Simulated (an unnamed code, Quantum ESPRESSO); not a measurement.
# AlP (P6_3mc): Raman and infrared activity, part 2 of 3

Aim: Raman and infrared lines of AlP (P6_3mc).

Quantum ESPRESSO 8.0 development, patched; DFT LDA, scalar-relativistic, plane waves, PseudoDojo norm-conserving pseudopotentials.

So far. Step 2 (A probe with smearing): A gap of 1.8 eV opens on this mesh, so the crystal is taken as an insulator; the start stands at -2.2 GPa. Step 4 (Self-consistent run for the response): The cell stands at -0.0097 GPa, close enough for phonons. The relaxed cell has a = 3.829, c = 6.289 Å (conventional setting).

**5. Linear response at Γ**

At q = 0 one unit cell holds all displacements; symmetry groups them into irreducible representations that are solved one by one. The response to a field gives ε∞ and the Born charges, which polar modes need. Third-order response adds the Raman tensors.

ph.in

```
phonons
 &inputph
    prefix='x',
    outdir='./tmp',
    fildyn='g.dyn',
    tr2_ph=1.0d-18,
    epsil=.true.,
    lraman=.true.,
    elop=.true.,
 /
0.000000000000 0.000000000000 0.000000000000
```

Started as:

```sh
OMP_NUM_THREADS=1 mpirun -n 4 ph.x -nk 4 -in ph.in > ph.out
```

What it wrote:

```text
[banners, grids, parts of the stress and lines that vanish by symmetry left out]
[banner, memory and clock lines left out]
Program PHONON v.8.0dev

[...]
(   1q-points):
[...]
Exchange-correlation= PW
                           (   1   4   0   0   0   0   0)
[...]
kinetic-energy cut-off    =      36.0000  Ry
     charge density cut-off    =     144.0000  Ry
     convergence threshold     =      1.0E-18
[...]
Exchange-correlation= PW
                           (   1   4   0   0   0   0   0)
[...]
q = (   0.0000000   0.0000000   0.0000000 )
     13 Sym.Ops. (with q -> -q+G )
     G cutoff =  191.0179  (  15699 G-vectors)     FFT grid: ( 27, 27, 48)
     number of k points=    36
[...]
Mode symmetry, C_6v (6mm)  point group:
[...]
Dielectric constant
[...]
End of electric fields calculation
          Dielectric constant in cartesian axis
          (       8.386125870       0.000000000       0.000000000 )
          (       0.000000000       8.386125870       0.000000000 )
          (       0.000000000       0.000000000       8.550184665 )
          Effective charges (d Force / dE) in cartesian axis without acoustic sum rule applied (asr)
           atom    1  Al    Mean Z*:        2.20099
      Ex  (        2.14224       -0.00000       -0.00000 )
      Ey  (       -0.00000        2.14224        0.00000 )
      Ez  (        0.00000        0.00000        2.31849 )
           atom    2  Al    Mean Z*:        2.20099
      Ex  (        2.14224       -0.00000        0.00000 )
      Ey  (        0.00000        2.14224        0.00000 )
      Ez  (       -0.00000       -0.00000        2.31849 )
           atom    3  P     Mean Z*:       -2.20723
      Ex  (       -2.16172       -0.00000        0.00000 )
      Ey  (       -0.00000       -2.16172       -0.00000 )
      Ez  (        0.00000       -0.00000       -2.29824 )
           atom    4  P     Mean Z*:       -2.20723
      Ex  (       -2.16172       -0.00000        0.00000 )
      Ey  (       -0.00000       -2.16172       -0.00000 )
      Ez  (        0.00000       -0.00000       -2.29824 )
          Effective charges Sum: Mean:       -0.01248
[...]
Effective charges (d Force / dE) in cartesian axis with asr applied:
           atom    1  Al    Mean Z*:        2.20411
[...]
atom    2  Al    Mean Z*:        2.20411
[...]
atom    3  P     Mean Z*:       -2.20411
[...]
atom    4  P     Mean Z*:       -2.20411
[...]
Dielectric constant from finite-differences
          (       8.385958548      -0.000000000       0.000000000 )
          (      -0.000000000       8.385958548      -0.000000000 )
          (       0.000000000      -0.000000000       8.550107181 )
[...]
(       0.000000000       0.000000000     -12.593783882 )
          (       0.000000000       0.000000000       0.000000000 )
          (     -12.593783882       0.000000000       0.000000000 )
          (       0.000000000       0.000000000       0.000000000 )
          (       0.000000000      -0.000000000     -12.593783882 )
          (       0.000000000     -12.593783882       0.000000000 )
          (     -12.593783882       0.000000000       0.000000000 )
          (       0.000000000     -12.593783882       0.000000000 )
[...]
(       0.000000000       0.123144276      -0.186061539 )
          (      -0.000000000      -0.186061539      -0.000000000 )
          (      -0.206306201       0.000000000       0.000000000 )
          (       0.000000000      -0.206306201       0.000000000 )
          (       0.000000000       0.000000000       0.672907294 )
[...]
Representation #   1 mode #   1
[...]
End of self-consistent calculation
     Convergence has been achieved
     Representation #   2 mode #   2
[...]
End of self-consistent calculation
     Convergence has been achieved
     Representation #   3 mode #   3
[...]
End of self-consistent calculation
     Convergence has been achieved
     Representation #   4 mode #   4
[...]
End of self-consistent calculation
     Convergence has been achieved
     Representation #   5 modes #   5   6
[...]
End of self-consistent calculation
     Convergence has been achieved
     Representation #   6 modes #   7   8
[...]
End of self-consistent calculation
     Convergence has been achieved
     Representation #   7 modes #   9  10
[...]
End of self-consistent calculation
     Convergence has been achieved
     Representation #   8 modes #  11  12
[...]
End of self-consistent calculation
     Convergence has been achieved
[...]
Dielectric constant in cartesian axis
          (       8.386125870       0.000000000       0.000000000 )
          (       0.000000000       8.386125870       0.000000000 )
          (       0.000000000       0.000000000       8.550184665 )
          Effective charges (d Force / dE) in cartesian axis without acoustic sum rule applied (asr)
           atom    1  Al    Mean Z*:        2.20099
      Ex  (        2.14224       -0.00000       -0.00000 )
      Ey  (       -0.00000        2.14224        0.00000 )
      Ez  (        0.00000        0.00000        2.31849 )
           atom    2  Al    Mean Z*:        2.20099
      Ex  (        2.14224       -0.00000        0.00000 )
      Ey  (        0.00000        2.14224        0.00000 )
      Ez  (       -0.00000       -0.00000        2.31849 )
           atom    3  P     Mean Z*:       -2.20723
      Ex  (       -2.16172       -0.00000        0.00000 )
      Ey  (       -0.00000       -2.16172       -0.00000 )
      Ez  (        0.00000       -0.00000       -2.29824 )
           atom    4  P     Mean Z*:       -2.20723
      Ex  (       -2.16172       -0.00000        0.00000 )
      Ey  (       -0.00000       -2.16172       -0.00000 )
      Ez  (        0.00000       -0.00000       -2.29824 )
          Effective charges Sum: Mean:       -0.01248
[...]
Effective charges (d Force / dE) in cartesian axis with asr applied:
           atom    1  Al    Mean Z*:        2.20411
[...]
atom    2  Al    Mean Z*:        2.20411
[...]
atom    3  P     Mean Z*:       -2.20411
[...]
atom    4  P     Mean Z*:       -2.20411
[...]
q = (    0.000000000   0.000000000   0.000000000 )
[...]
freq (    1) =      -0.024565 [THz] =      -0.819403 [cm-1]
     freq (    2) =      -0.016409 [THz] =      -0.547342 [cm-1]
     freq (    3) =      -0.016409 [THz] =      -0.547342 [cm-1]
     freq (    4) =       3.004121 [THz] =     100.206686 [cm-1]
     freq (    5) =       3.004121 [THz] =     100.206686 [cm-1]
     freq (    6) =      10.069307 [THz] =     335.875942 [cm-1]
     freq (    7) =      11.982373 [THz] =     399.688954 [cm-1]
     freq (    8) =      12.763962 [THz] =     425.759943 [cm-1]
     freq (    9) =      12.763962 [THz] =     425.759943 [cm-1]
     freq (   10) =      13.013749 [THz] =     434.091925 [cm-1]
     freq (   11) =      13.186738 [THz] =     439.862241 [cm-1]
     freq (   12) =      13.186738 [THz] =     439.862241 [cm-1]
[...]
Mode symmetry, C_6v (6mm)  point group:
     freq (   1-   1) =         -0.8  [cm-1]   --> A_1             I+R
     freq (   2-   3) =         -0.5  [cm-1]   --> E_1             I+R
     freq (   4-   5) =        100.2  [cm-1]   --> E_2             R
     freq (   6-   6) =        335.9  [cm-1]   --> B_1
     freq (   7-   7) =        399.7  [cm-1]   --> B_1
     freq (   8-   9) =        425.8  [cm-1]   --> E_2             R
     freq (  10-  10) =        434.1  [cm-1]   --> A_1             I+R
     freq (  11-  12) =        439.9  [cm-1]   --> E_1             I+R
```

Hardware: 4 MPI ranks of Arm Neoverse V2, shared host.

This step gave:

```yaml
miss_of_the_charge_sum_rule: 0.04050 e
largest_acoustic_frequency_at_the_zone_centre_before_the_sum_rule: -0.82 cm⁻¹
highest_optical_zone_centre_mode_no_lo_to_term: 439.9 cm⁻¹
lowest_optical_zone_centre_mode: 100.2 cm⁻¹
mean_high_frequency_dielectric_constant: 8.441
largest_born_charge_in_size_third_of_the_trace: 2.207 e
```

Born charge (rows field, columns displacement), before the sum rule (e), principal values of the symmetric part by kind of site:

| atom | atoms with these values | low | middle | high | mean |
| --- | --- | --- | --- | --- | --- |
| Al1 | 2 | 2.14 | 2.14 | 2.32 | 2.20 |
| P3 | 2 | -2.30 | -2.16 | -2.16 | -2.21 |

In full for P3:

```
-2.16  0.00  0.00
 0.00 -2.16  0.00
 0.00  0.00 -2.30
```

High-frequency dielectric tensor:

```
8.39 0.00 0.00
0.00 8.39 0.00
0.00 0.00 8.55
```

The acoustic modes at Γ come out as far as 0.8 cm⁻¹ from zero, where they should vanish, a small numerical error; the Born charges miss their sum rule by 0.041 e, which is fair.

**6. Modes with the sum rule**

A rigid shift of the crystal must cost nothing, but grids and finite bases break this; the acoustic sum rule is imposed before the matrix is diagonalised again. With Born charges the intensities follow, and the static dielectric tensor.

dynmat.in

```
 &input
    fildyn='g.dyn',
    asr='crystal',
    fileig='dynmat.eig',
    lperm=.true.,
 /
```

Started as:

```sh
dynmat.x -in dynmat.in > dynmat.out
```

What it wrote:

```text
[banner, memory and clock lines left out]
Program DYNMAT v.8.0dev

     Reading Dynamical Matrix from file g.dyn
     ...Force constants read
     ...epsilon and Z* read
     ...Raman cross sections read
     Acoustic Sum Rule: || Z*(ASR) - Z*(orig)|| =    3.419172E-02
     Acoustic Sum Rule: ||dyn(ASR) - dyn(orig)||=    2.707083E-06
     A direction for q was not specified:TO-LO splitting will be absent

     Polarizability (A^3 units)
     multiply by 0.287334 for Clausius-Mossotti correction (not under assume_isolated = 'mt')
        46.948681    0.000000    0.000000
         0.000000   46.948681    0.000000
         0.000000    0.000000   47.991493

     IR activities are in (D/A)^2/amu units
     Raman activities are in A^4/amu units
     multiply Raman by 0.006816 for Clausius-Mossotti correction (not under assume_isolated = 'mt')

# mode   [cm-1]    [THz]      IR          Raman   depol.fact
    1     -0.00   -0.0000    0.0000         0.0068    0.1200
    2      0.00    0.0000    0.0000         0.0092    0.0793
    3      0.00    0.0000    0.0000         0.0019    0.7490
    4    100.21    3.0041    0.0000         0.4857    0.7500
    5    100.21    3.0041    0.0000         0.4857    0.7500
    6    335.88   10.0693    0.0000         0.0000    0.6808
    7    399.69   11.9824    0.0000         0.0000    0.6678
    8    425.76   12.7640    0.0000        10.5885    0.7500
    9    425.76   12.7640    0.0000        10.5885    0.7500
   10    434.09   13.0137   17.0506       114.8883    0.6691
   11    439.86   13.1867   14.8186        14.9091    0.7500
   12    439.86   13.1867   14.8186        14.9091    0.7500

Electronic dielectric permittivity tensor (relative, adimensional)
         8.386126    0.000000    0.000000
         0.000000    8.386126    0.000000
         0.000000    0.000000    8.550185

 ... with zone-center polar mode contributions
        10.431212    0.000000   -0.000000
         0.000000   10.431212    0.000000
        -0.000000    0.000000   10.966274

 )
[end of the log left out, with the tail of the file of modes that dynmat.x writes under the same name]
```

Hardware: 1 thread.

Numbers from this step:

```yaml
mean_static_dielectric_constant: 10.61
```

Unit eigenvectors of the mass-weighted matrix after the sum rule; no LO-TO term. Modes at Γ, with each element's share of the kinetic energy:

| mode | frequency (cm⁻¹) | symmetry | Al % | P % |
| --- | --- | --- | --- | --- |
| 1 | 0.0 | acoustic | 47 | 53 |
| 2 | 0.0 | acoustic | 47 | 53 |
| 3 | 0.0 | acoustic | 47 | 53 |
| 4 | 100.2 | E2 | 47 | 53 |
| 5 | 100.2 | E2 | 47 | 53 |
| 6 | 335.9 | B1 | 32 | 68 |
| 7 | 399.7 | B1 | 68 | 32 |
| 8 | 425.8 | E2 | 53 | 47 |
| 9 | 425.8 | E2 | 53 | 47 |
| 10 | 434.1 | A1 | 53 | 47 |
| 11 | 439.9 | E1 | 53 | 47 |
| 12 | 439.9 | E1 | 53 | 47 |

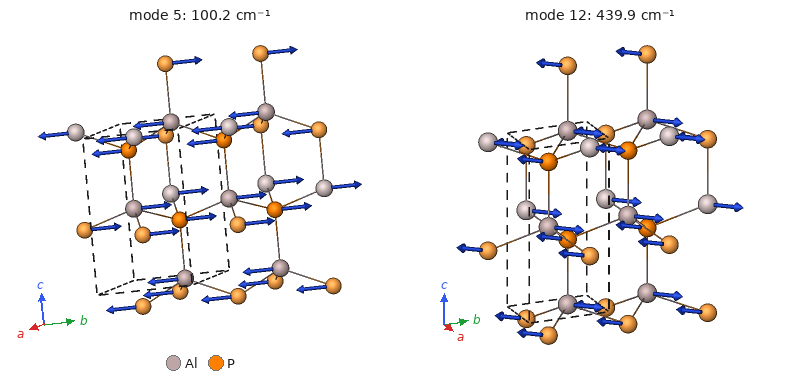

Displacement patterns of modes 5 and 12 at Γ; arrows are exaggerated. 1×2×1 cells are drawn. Some periodic images of atoms are drawn too.

Degenerate modes summed, no LO-TO term. Infrared lines, with heights relative to the strongest:

| position (cm⁻¹) | lines merged | label | IR intensity, relative |
| --- | --- | --- | --- |
| 100 | 2 | E2 | 0.0 |
| 336 | 1 | B1 | 0.0 |
| 400 | 1 | B1 | 0.0 |
| 426 | 2 | E2 | 0.0 |
| 434 | 1 | A1 | 58 |
| 440 | 2 | E1 | 100 |

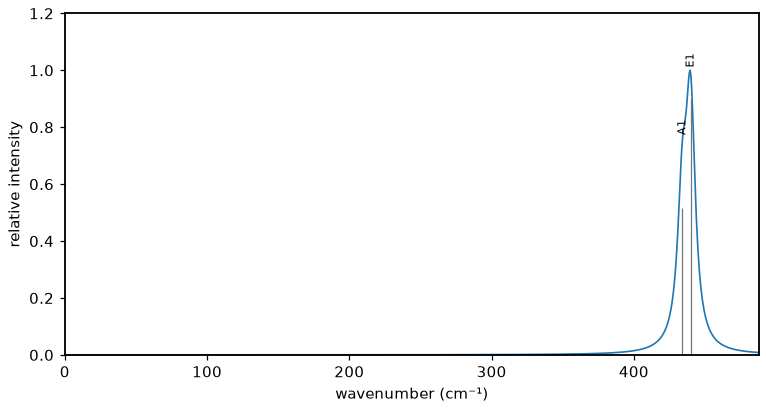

The infrared spectrum, broadened with Lorentzians of width 8 cm⁻¹; bars mark the lines.

Degenerate modes summed. Raman lines, with heights relative to the strongest:

```csv
position (cm⁻¹),lines merged,label,"Raman activity, relative"
100,2,E2,0.8
336,1,B1,0.0
400,1,B1,0.0
426,2,E2,18
434,1,A1,100
440,2,E1,26
```

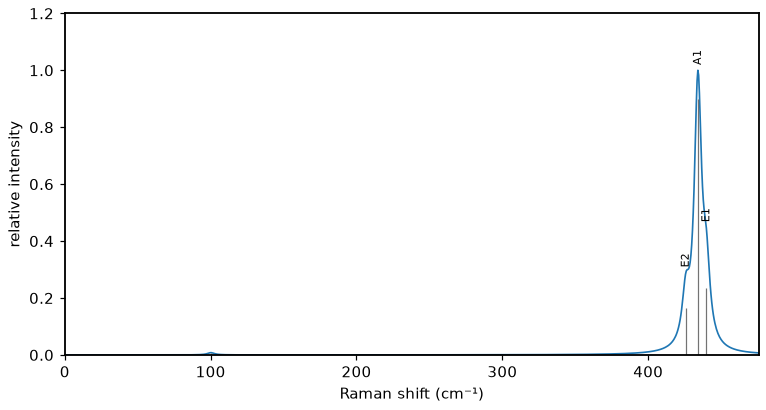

The Raman spectrum, broadened with Lorentzians of width 6 cm⁻¹; bars mark the lines.

Static dielectric tensor (ions relaxed, fixed cell):

```
10.43  0.00  0.00
 0.00 10.43  0.00
 0.00  0.00 10.97
```

The rule moves no optical mode by more than 0.1 cm⁻¹.

**7. Sum rules set otherwise (asr simple)**

The rule can be imposed in more than one way; the choices should agree where the raw error is small.

dynmat.in

```
 &input
    fildyn='g.dyn',
    asr='simple',
    fileig='dynmat.eig',
    lperm=.true.,
 /
```

Started as:

```sh
dynmat.x -in dynmat.in > dynmat.out
```

What it wrote:

```text
[banner, memory and clock lines left out]
Program DYNMAT v.8.0dev

     Reading Dynamical Matrix from file g.dyn
     ...Force constants read
     ...epsilon and Z* read
     ...Raman cross sections read
     A direction for q was not specified:TO-LO splitting will be absent

     Polarizability (A^3 units)
     multiply by 0.287334 for Clausius-Mossotti correction (not under assume_isolated = 'mt')
        46.948681    0.000000    0.000000
         0.000000   46.948681    0.000000
         0.000000    0.000000   47.991493

     IR activities are in (D/A)^2/amu units
     Raman activities are in A^4/amu units
     multiply Raman by 0.006816 for Clausius-Mossotti correction (not under assume_isolated = 'mt')

# mode   [cm-1]    [THz]      IR          Raman   depol.fact
    1     -0.00   -0.0000    0.0000         0.0019    0.7489
    2      0.00    0.0000    0.0000         0.0119    0.0553
    3      0.00    0.0000    0.0000         0.0041    0.2347
    4    100.21    3.0042    0.0000         0.4857    0.7500
    5    100.21    3.0042    0.0000         0.4857    0.7500
    6    335.88   10.0693    0.0000         0.0000    0.7500
    7    399.69   11.9824    0.0000         0.0000    0.6873
    8    425.76   12.7640    0.0000        10.5885    0.7500
    9    425.76   12.7640    0.0000        10.5885    0.7500
   10    434.09   13.0138   17.0506       114.8883    0.6691
   11    439.86   13.1867   14.8186        14.9091    0.7500
   12    439.86   13.1867   14.8186        14.9091    0.7500

Electronic dielectric permittivity tensor (relative, adimensional)
         8.386126    0.000000    0.000000
         0.000000    8.386126    0.000000
         0.000000    0.000000    8.550185

 ... with zone-center polar mode contributions
        10.431209   -0.000000    0.000000
        -0.000000   10.431209   -0.000000
         0.000000   -0.000000   10.966265

[end of the log left out, with the tail of the file of modes that dynmat.x writes under the same name]
```

Zone-centre frequencies as printed; negative means imaginary. Modes:

```csv
mode,frequency (cm⁻¹)
1,0
2,0
3,0
4,100.2
5,100.2
6,335.9
7,399.7
8,425.8
9,425.8
10,434.1
11,439.9
12,439.9
```

Against the first rule no mode moves by more than 0.1 cm⁻¹.

**8. Sum rules set otherwise: a sum rule for molecules or wires on a crystal**

This rule also removes rotations, which suits molecules and not a crystal; it is tried to see the harm.

dynmat.in

```
 &input
    fildyn='g.dyn',
    asr='zero-dim',
    fileig='dynmat.eig',
    lperm=.true.,
 /
```

Started as:

```sh
dynmat.x -in dynmat.in > dynmat.out
```

What it wrote:

```text
[banner, memory and clock lines left out]
Program DYNMAT v.8.0dev

     Reading Dynamical Matrix from file g.dyn
     ...Force constants read
     ...epsilon and Z* read
     ...Raman cross sections read
     Warning: this looks like a crystal, not a molecule in a box: use asr = 'crystal'
     Acoustic Sum Rule: || Z*(ASR) - Z*(orig)|| =    3.419172E-02
     Acoustic Sum Rule: ||dyn(ASR) - dyn(orig)||=    6.926311E-01
     Message from routine dynmat:
     WARNING: the charges keep any dipole. Ignore the strengths of the modes set to zero; with q typed a rigid rotation may get a frequency
     A direction for q was not specified:TO-LO splitting will be absent

     Polarizability (A^3 units)
     multiply by 0.287334 for Clausius-Mossotti correction (not under assume_isolated = 'mt')
        46.948681    0.000000    0.000000
         0.000000   46.948681    0.000000
         0.000000    0.000000   47.991493

     IR activities are in (D/A)^2/amu units
     Raman activities are in A^4/amu units
     multiply Raman by 0.006816 for Clausius-Mossotti correction (not under assume_isolated = 'mt')

# mode   [cm-1]    [THz]      IR          Raman   depol.fact
    1     -0.00   -0.0000    4.5574         9.3116    0.7500
    2     -0.00   -0.0000   10.4464        11.5571    0.7500
    3     -0.00   -0.0000    1.3266        10.6224    0.7500
    4     -0.00   -0.0000    0.1978         0.2345    0.7332
    5      0.00    0.0000    1.3306         1.4947    0.7440
    6      0.00    0.0000    0.9944         1.0120    0.7465
    7    100.33    3.0078    0.0085         0.6478    0.7500
    8    100.46    3.0117    0.0000         0.8214    0.7500
    9    359.54   10.7788    0.9243         2.7079    0.7500
   10    400.41   12.0041    0.0284         0.1466    0.7500
   11    434.09   13.0137   17.0506       114.8883    0.6691
   12    435.01   13.0414    9.8229        13.4287    0.7500

Electronic dielectric permittivity tensor (relative, adimensional)
         8.386126    0.000000    0.000000
         0.000000    8.386126    0.000000
         0.000000    0.000000    8.550185

 ... with zone-center polar mode contributions
         9.589192   -0.694591   -0.000000
        -0.694591    8.787148   -0.000000
        -0.000000   -0.000000   10.966274

[end of the log left out, with the tail of the file of modes that dynmat.x writes under the same name]
```

The run ended normally, but on settings that are not sound.

The fault: a sum rule for molecules or wires on a crystal; 3 optical modes are projected out to zero frequency, as if they were rotations, and the static dielectric tensor is spoilt.

For a crystal the rule has to be 'simple' or 'crystal'.

Zone-centre frequencies as printed; negative means imaginary. Modes:

```csv
mode,frequency (cm⁻¹)
1,0
2,0
3,0
4,0
5,0
6,0
7,100.3
8,100.5
9,359.5
10,400.4
11,434.1
12,435
```

**9. Modes along a direction of q (1 0 0)**

A longitudinal polar mode sets up a macroscopic field that stiffens it; the term hangs on the direction from which q goes to zero.

dynmat.in

```
 &input
    fildyn='g.dyn',
    asr='crystal',
    fileig='dynmat.eig',
    q(1)=1.0,
    q(2)=0.0,
    q(3)=0.0,
 /
```

Started as:

```sh
dynmat.x -in dynmat.in > dynmat.out
```

What it wrote:

```text
[banner, memory and clock lines left out]
Program DYNMAT v.8.0dev

     Reading Dynamical Matrix from file g.dyn
     ...Force constants read
     ...epsilon and Z* read
     ...Raman cross sections read
     Acoustic Sum Rule: || Z*(ASR) - Z*(orig)|| =    3.419172E-02
     Acoustic Sum Rule: ||dyn(ASR) - dyn(orig)||=    2.707083E-06

     Polarizability (A^3 units)
     multiply by 0.287334 for Clausius-Mossotti correction (not under assume_isolated = 'mt')
        46.948681    0.000000    0.000000
         0.000000   46.948681    0.000000
         0.000000    0.000000   47.991493

     IR activities are in (D/A)^2/amu units
     Raman activities are in A^4/amu units
     multiply Raman by 0.006816 for Clausius-Mossotti correction (not under assume_isolated = 'mt')

# mode   [cm-1]    [THz]      IR          Raman   depol.fact
    1     -0.00   -0.0000    0.0000         0.0140    0.0433
    2     -0.00   -0.0000    0.0000         0.0019    0.7477
    3      0.00    0.0000    0.0000         0.0020    0.6909
    4    100.21    3.0041    0.0000         0.4857    0.7500
    5    100.21    3.0041    0.0000         0.4857    0.7500
    6    335.88   10.0693    0.0000         0.0000    0.6339
    7    399.69   11.9824    0.0000         0.0000    0.7338
    8    425.76   12.7640    0.0000        10.5885    0.7500
    9    425.76   12.7640    0.0000        10.5885    0.7500
   10    434.09   13.0137   17.0506       114.8883    0.6691
   11    439.86   13.1867   14.8186        14.9091    0.7500
   12    490.57   14.7070   14.8186        14.9091    0.7500

[end of the log left out, with the tail of the file of modes that dynmat.x writes under the same name]
```

This step gave:

```yaml
highest_mode_moved_by_the_lo_to_term: 490.6 cm⁻¹
```

Zone-centre frequencies as printed; negative means imaginary. Modes:

```
mode  frequency (cm⁻¹)
   1                 0
   2                 0
   3                 0
   4             100.2
   5             100.2
   6             335.9
   7             399.7
   8             425.8
   9             425.8
  10             434.1
  11             439.9
  12             490.6
```

The field moves one mode, from 440 to 491 cm⁻¹; the others stay.

(Continued in part 3 of 3.)

[Host names and launcher messages were left out of these logs when they were recorded.]

[Logs are printed without paths, hosts, clocks, repeated set-up lines and the standing remarks that a program may print on its own settings, such as how far it seeks lower states.]

[Hosts, paths, dates, database ids (printed as entryN), source tags and the programs' standing remarks are cut or masked in the printed files.]
